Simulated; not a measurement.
**Quasiparticle gap of CaTiO3 (Perovskite)**

Aim: the quasiparticle gap of CaTiO3 (Perovskite), starting from LDA.

Method: LDA, then G0W0 on it, plane waves, PAW.

## (1) The structure

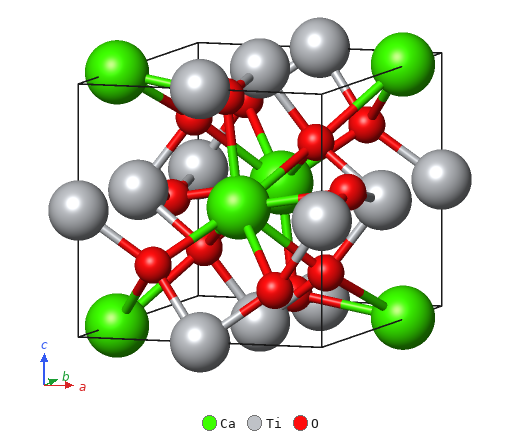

Start, viewed slightly off an axis; calcium green, titanium light grey, oxygen red. Some periodic images of atoms are drawn too.

The cell and positions come from the Crystallography Open Database and are kept as given unless a step says otherwise. The default PAW set here is soft_2. Its files were made with PBE.

## (2) Bands along the symmetry lines

Levels along a band path and on the mesh show where this functional puts the band edges.

This step: DFT, LDA, plane waves, PAW.

input.yaml reads:

```yaml
crystal:
  lattice:
    - [5.44, 0.0, 0.0]
    - [0.0, 7.639, 0.0]
    - [0.0, 0.0, 5.38]
  atoms:
    - { symbol: Ca, position: [0.0356, 0.25, 0.00648] }
    - { symbol: Ca, position: [0.9644, 0.75, 0.99352] }
    - { symbol: Ca, position: [0.4644, 0.75, 0.50648] }
    - { symbol: Ca, position: [0.5356, 0.25, 0.49352] }
    - { symbol: Ti, position: [0.5, 0.0, 0.0] }
    - { symbol: Ti, position: [0.5, 0.5, 0.0] }
    - { symbol: Ti, position: [0.0, 0.0, 0.5] }
    - { symbol: Ti, position: [0.0, 0.5, 0.5] }
    - { symbol: O, position: [0.9839, 0.25, 0.5711] }
    - { symbol: O, position: [0.0161, 0.75, 0.4289] }
    - { symbol: O, position: [0.5161, 0.75, 0.0711] }
    - { symbol: O, position: [0.4839, 0.25, 0.9289] }
    - { symbol: O, position: [0.2888, 0.0373, 0.2897] }
    - { symbol: O, position: [0.7112, 0.5373, 0.7103] }
    - { symbol: O, position: [0.2112, 0.9627, 0.7897] }
    - { symbol: O, position: [0.7888, 0.4627, 0.2103] }
    - { symbol: O, position: [0.7112, 0.9627, 0.7103] }
    - { symbol: O, position: [0.2888, 0.4627, 0.2897] }
    - { symbol: O, position: [0.7888, 0.0373, 0.2103] }
    - { symbol: O, position: [0.2112, 0.5373, 0.7897] }
kpoints:
  mp_grid: { grid: [4, 4, 4] }
  band_path:
    path:
      - [[0.0, 0.0, 0.0], [0.5, 0.0, 0.0], [0.5, 0.5, 0.0], [0.0, 0.5, 0.0], [0.0, 0.0, 0.0], [0.0, 0.0, 0.5], [0.5, 0.0, 0.5], [0.5, 0.5, 0.5], [0.0, 0.5, 0.5], [0.0, 0.0, 0.5]]
      - [[0.5, 0.0, 0.0], [0.5, 0.0, 0.5]]
      - [[0.0, 0.5, 0.0], [0.0, 0.5, 0.5]]
      - [[0.5, 0.5, 0.0], [0.5, 0.5, 0.5]]
    npoints: 10
hamiltonian:
  xc: lda
scf:
  occupations: { method: fermi_dirac, width: 0.02 }
  n_extra_bands: 10
output:
  eigenvalues: true
  write_density: true
  write_potential: true
  elf: true
  volumetric_format: npy
```

Started as:

```console
$ dft run input.yaml --threads 8 --pin off --max-ram 55296MiB --backend cuda --events-out ev --progress --plain --runs-dir out --devices 1 --max-vram 24GiB
```

Numbers of over 12 decimals in the logs are rounded to 6 here.

The program printed:

```text
scf.n_extra_bands = 10 over 80 filled bands (N_el = 160.0): the run solves 90 bands
GPUs: using 1 of 1 available (devices: 1).
Engine: dft, x86_64-unknown-linux-gnu
Pseudopotentials: kind: paw
Pseudopotential: Ca, paw, valence charge 10, recommended cutoff 420 eV (normal), Ca.paw
Pseudopotential: Ti, paw, valence charge 12, recommended cutoff 420 eV (normal), Ti.paw
Pseudopotential: O, paw, valence charge 6, recommended cutoff 420 eV (normal), O.paw
Functional definition: SPW92
  exchange = slater_x
  correlation = pw_c
device memory: the entry about to start is reckoned to put 5.9 GiB on a device that reports 78.6 GiB free (of which the cap on the GPU budget leaves the run 24.0 GiB)
GPU FFT provider: cuFFT
GPU libraries: cuBLAS 13.8.2, cuFFT 12.4.0, cuSOLVER 12.3.4
Crystal: 20 atoms, lattice volume = 223.572 Å³
Basis set: ecut = 420 eV, 4351 PW (Γ)
Bands: 90, of which v1, the nominal top of the filled ones, is band 80 counted from 1 (79 counted from 0)
Symmetry: 8 space group operations
Space group: Pnma (ITA 62), of the structure as read, at distance tolerance 6.1e-5 Å
k-points: 27 of 64
Non-local potential: Ca, projectors of the file, l = 0: 3, l = 1: 2, l = 2: 2
Non-local potential: Ti, projectors of the file, l = 0: 3, l = 1: 2, l = 2: 3, l = 3: 1
Non-local potential: O, projectors of the file, l = 0: 2, l = 1: 2, l = 2: 1
PAW form: soft (Blöchl's): semilocal exchange-correlation on the pseudo side does not see the compensation charge
PAW frozen core: Ca, regenerated for the run's functional, and the local potential with it (the file was generated under x = pbe(κ = 0.804, μ = 0.219515), c = pbe(β = 0.066725))
PAW frozen core: Ti, regenerated for the run's functional, and the local potential with it (the file was generated under x = pbe(κ = 0.804, μ = 0.219515), c = pbe(β = 0.066725))
PAW frozen core: O, regenerated for the run's functional, and the local potential with it (the file was generated under x = pbe(κ = 0.804, μ = 0.219515), c = pbe(β = 0.066725))
PAW one-centre angular grid: Ca, 110 points (default); XC on 64 Gauss nodes
PAW one-centre angular grid: Ti, 590 points (default); XC on 64 Gauss nodes
PAW one-centre angular grid: O, 110 points (default); XC on 64 Gauss nodes
Initial density: superposition of atomic densities (neutral atoms: chi_scale 0, normalization atom), corrected by the library's trained network
Initial wavefunctions: pseudopotential atomic-orbital guess
GPU buffer pool allocated for 77760 grid points (all kernels)
GPU transforms: local potential and band sums: pruned to the plane-wave sphere, on 40×54×36
Functional: x = slater, c = lda
SCF iter   1: F=—  HF=-23590.740349 eV  |F-HF|=—  |Δ(HF+E_count)|=         —  Δρ=2.04e-2  dr2=8.78e-1  ethr=1.77e-3  ⟨swp⟩=6.7  Hψ=10289  notcnv=0
preconditioner: auto → Resta (q_TF=auto, 2.580 Å⁻¹)  ε∞=6.5  [insulator: Δε(μ)=2.080 eV  Ē_g=11.630 eV  σ=0.020 eV  W_gap=1.00  n_scr=58 (ndim 8)  ℏωp=27.2 eV  f_vac=0.000  D(μ)=0.00/eV (n_scr^D=0)  ε∞_Penn≈6.5]
SCF iter   2: F=—  HF=-23590.559363 eV  |F-HF|=—  |Δ(HF+E_count)|=   1.81e-1  Δρ=4.94e-3  dr2=5.00e-2  ethr=5.49e-4  ⟨swp⟩=2.0  Hψ=4125  notcnv=0
SCF iter   3: F=—  HF=-23590.549729 eV  |F-HF|=—  |Δ(HF+E_count)|=   9.63e-3  Δρ=1.98e-3  dr2=5.44e-3  ethr=3.12e-5  ⟨swp⟩=2.0  Hψ=3633  notcnv=0
SCF iter   4: F=—  HF=-23590.549016 eV  |F-HF|=—  |Δ(HF+E_count)|=   7.14e-4  Δρ=2.11e-4  dr2=6.08e-5  ethr=3.40e-6  ⟨swp⟩=2.8  Hψ=4494  notcnv=0
SCF iter   5: F=—  HF=-23590.548433 eV  |F-HF|=—  |Δ(HF+E_count)|=   5.82e-4  Δρ=4.50e-5  dr2=5.01e-6  ethr=3.80e-8  ⟨swp⟩=1.1  Hψ=2492  notcnv=0
SCF iter   6: F=—  HF=-23590.548434 eV  |F-HF|=—  |Δ(HF+E_count)|=   7.32e-7  Δρ=1.20e-5  dr2=2.85e-7  ethr=3.13e-9  ⟨swp⟩=2.0  Hψ=3350  notcnv=0
SCF iter   7: F=-23590.548434 eV  HF=-23590.548434 eV  |F-HF|=3.48e-8  |Δ(HF+E_count)|=   2.49e-8  Δρ=5.30e-6  dr2=4.77e-8  ethr=6.25e-11  ⟨swp⟩=4.3  Hψ=6951  notcnv=0
SCF 1 converged in 7 iterations: F = -23590.548434 eV  dr2 = 4.77e-8
  greatest PAW one-centre occupation: 0.999 electrons in one spin orbital (limit 2), on the Ti atom at site 7 (counted from 0), in its partial waves of l = 0
device memory: the entry about to start is reckoned to put 11.4 GiB on a device that reports 78.5 GiB free (of which the cap on the GPU budget leaves the run 24.0 GiB)
NSCF: frozen V_eff on 124 k-points
SCF converged after 7 iterations
Free energy (F): -23590.548434 eV
Harris-Foulkes:  -23590.548434 eV  (|F-HF|=3.48e-8)
Internal energy: -23590.548434 eV  (E = F + TS)
E sigma→0 (E₀):  -23590.548434 eV
Fermi energy:    9.842584 eV
--- Per-component energies (eV) ---
  E_band       = -1101.408500
  E_kinetic    = 4299.419803
  E_local      = -9485.328324  (includes V_loc(G=0)·N_el)
  E_nonlocal   = 889.201625
  E_hartree    = 3435.712725
  E_xc         = -1810.910487
  E_vxc        = -2302.936132  (∫ρ·V_xc dr)
  E_paw        = -9014.478540  (= ΣΔE_a)
  E_vpaw       = -1373.224473  (= ΣTr[D̂ρ^β])
  E_aug_tail   = 0.030552  (compensation charges beyond the density's cutoff)
  E_ewald      = -11907.795309
  E_core_change = 3.599522  (= ΣΔE_core)
  E_smearing   = -0.000000  (= −TS)
  E_closure    = -0.000000  (closes the sum)
  Σ components = -23590.548434   (vs F -23590.548434, Δ=0.00e0)
--- Band table (eV; the first three rows and the last of 27) ---
  k-point 0: bands = [... 76 lower, 8.5840, 8.6154, 8.6402, 8.6686, 11.0059, 11.0129, 11.0941, 11.2327, ... 6 higher]
  k-point 1: bands = [... 76 lower, 8.4747, 8.5102, 8.5127, 8.5842, 11.3227, 11.3657, 11.5284, 11.6444, ... 6 higher]
  k-point 2: bands = [... 76 lower, 8.2440, 8.2440, 8.3980, 8.3980, 11.9635, 11.9635, 11.9994, 11.9994, ... 6 higher]
  k-point 26: bands = [... 76 lower, 8.3351, 8.3351, 8.3351, 8.3351, 11.9967, 11.9967, 11.9967, 11.9967, ... 6 higher]
```

The job ended after 3 s (1 × NVIDIA H100 80GB HBM3 with 8 threads of AMD EPYC 7R13 (Zen 3), shared host; peak memory 1.2 GiB; 6 s of CPU time).

Numbers from this step:

* filled bands: 80
* gap: 2.337 eV
* valence top at: Γ
* conduction bottom at: Γ
* least direct gap: 2.337 eV

Over mesh and path the gap is 2.337 eV, direct, at k = Γ.

Electronic bands along the path, in eV, zero at the top of the highest nominally filled band:

| point | band 77 | band 78 | band 79 | band 80 | band 81 | band 82 | band 83 | band 84 |
| --- | --- | --- | --- | --- | --- | --- | --- | --- |
| Γ | -0.08 | -0.05 | -0.03 | 0.00 | 2.34 | 2.34 | 2.43 | 2.56 |
| X | -0.43 | -0.43 | -0.23 | -0.23 | 3.23 | 3.23 | 3.37 | 3.37 |
| S | -0.32 | -0.32 | -0.32 | -0.32 | 3.66 | 3.66 | 3.66 | 3.66 |
| Y | -0.19 | -0.19 | -0.10 | -0.10 | 2.47 | 2.47 | 3.23 | 3.23 |
| Γ | -0.08 | -0.05 | -0.03 | 0.00 | 2.34 | 2.34 | 2.43 | 2.56 |
| Z | -0.42 | -0.42 | -0.27 | -0.27 | 3.29 | 3.29 | 3.33 | 3.33 |
| U | -0.29 | -0.29 | -0.02 | -0.02 | 2.46 | 2.46 | 3.75 | 3.75 |
| R | -0.33 | -0.33 | -0.33 | -0.33 | 3.33 | 3.33 | 3.33 | 3.33 |
| T | -0.31 | -0.31 | -0.25 | -0.25 | 3.64 | 3.64 | 3.67 | 3.67 |
| Z | -0.42 | -0.42 | -0.27 | -0.27 | 3.29 | 3.29 | 3.33 | 3.33 |
| jump to X | -0.43 | -0.43 | -0.23 | -0.23 | 3.23 | 3.23 | 3.37 | 3.37 |
| U | -0.29 | -0.29 | -0.02 | -0.02 | 2.46 | 2.46 | 3.75 | 3.75 |
| jump to Y | -0.19 | -0.19 | -0.10 | -0.10 | 2.47 | 2.47 | 3.23 | 3.23 |
| T | -0.31 | -0.31 | -0.25 | -0.25 | 3.64 | 3.64 | 3.67 | 3.67 |
| jump to S | -0.32 | -0.32 | -0.32 | -0.32 | 3.66 | 3.66 | 3.66 | 3.66 |
| R | -0.33 | -0.33 | -0.33 | -0.33 | 3.33 | 3.33 | 3.33 | 3.33 |

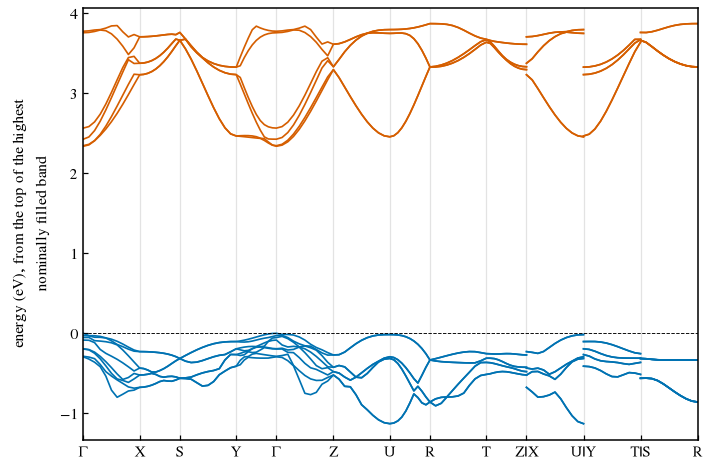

Electronic bands along the path; lines of filled and empty bands in two colours.

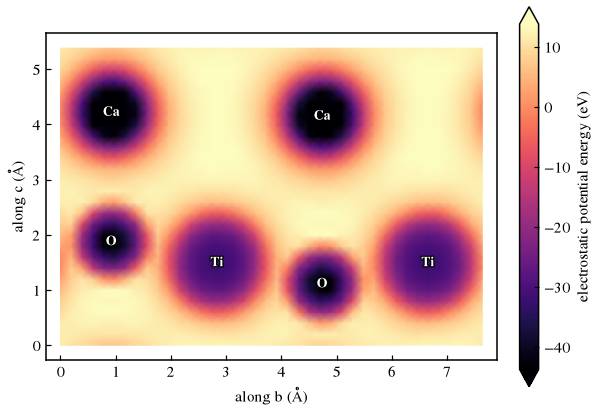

Electrostatic potential energy in the bc plane at fractional x = 0.000, with atoms of Ca and Ti and O within 0.2 Å of it. With pseudopotentials it is smooth inside the atoms' cores, unlike the true potential. The map starts off the cell's origin, so that atoms lie inside it.

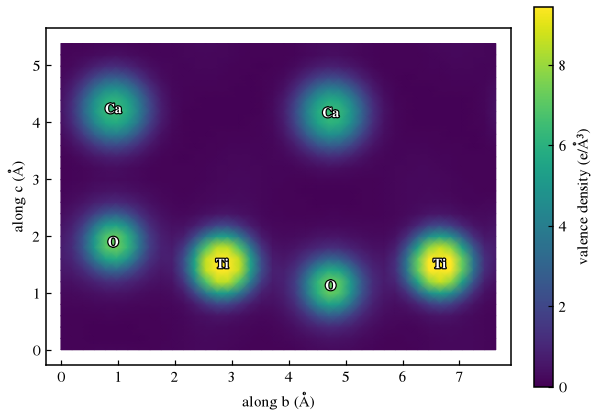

Valence density in the bc plane at fractional x = 0.000, with atoms of Ca and Ti and O within 0.2 Å of it. It is the smooth field of the valence electrons, not physical close to the nuclei. The map starts off the cell's origin, so that atoms lie inside it.

(Part 1 of 2 ends here.)

[Paths, hosts, dates, memory and timing lines, banners, echoed tables and standing remarks are left out of the program output.]

[Logs are printed without paths, hosts, clocks, repeated set-up lines and the standing remarks that a program may print on its own settings, such as how far it seeks lower states.]

[Runs of the session that timed out or met a known fault of the program may be left out.]

[Cells called generated may have been cut or substituted from an entry of the Crystallography Open Database or the Materials Project.]

[Hosts, paths, dates, database ids (printed as entryN), source tags and the programs' standing remarks are cut or masked in the printed files.]

[Where an RPA ε∞ is given, it is that of the G0W0 mesh and is not shown converged in it. Names of k-points follow the symmetry that the program found, which can be lower than the space group named. Band edges on a path are those of the sampled points; other points can move an edge, and change direct to indirect where valleys lie close.]

[Hybrid gaps are those of their k-mesh and are not shown converged in it.]
